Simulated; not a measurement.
# HgSe: electron bands

HgSe (space group F4̄3m, No. 216), with a = 6.078 Å. These bands were computed with r²SCAN (a plane-wave cutoff of 500 eV and 8 × 8 × 8 k-points). Zero is the Fermi level.

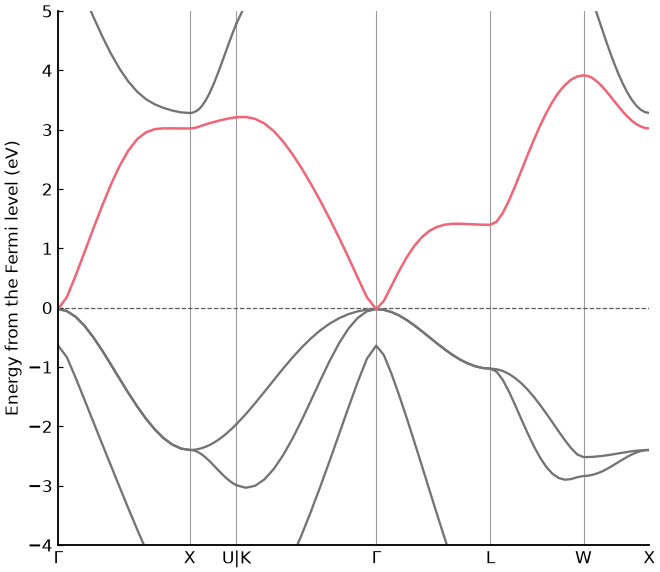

There is no gap: one band passes through the Fermi level on the path. It runs from −0.02 eV at Γ to 3.92 eV at W. Spin–orbit coupling is left out; with Hg in the crystal it would split and shift some of these bands, gaps included.

The run (SCF, bands and DOS, r2SCAN, HgSe, 2 atoms, k-mesh 8×8×8, cutoff 500 eV, dense mesh 14×14×14) took 19 s on 2 threads of Arm Neoverse V2, shared host.
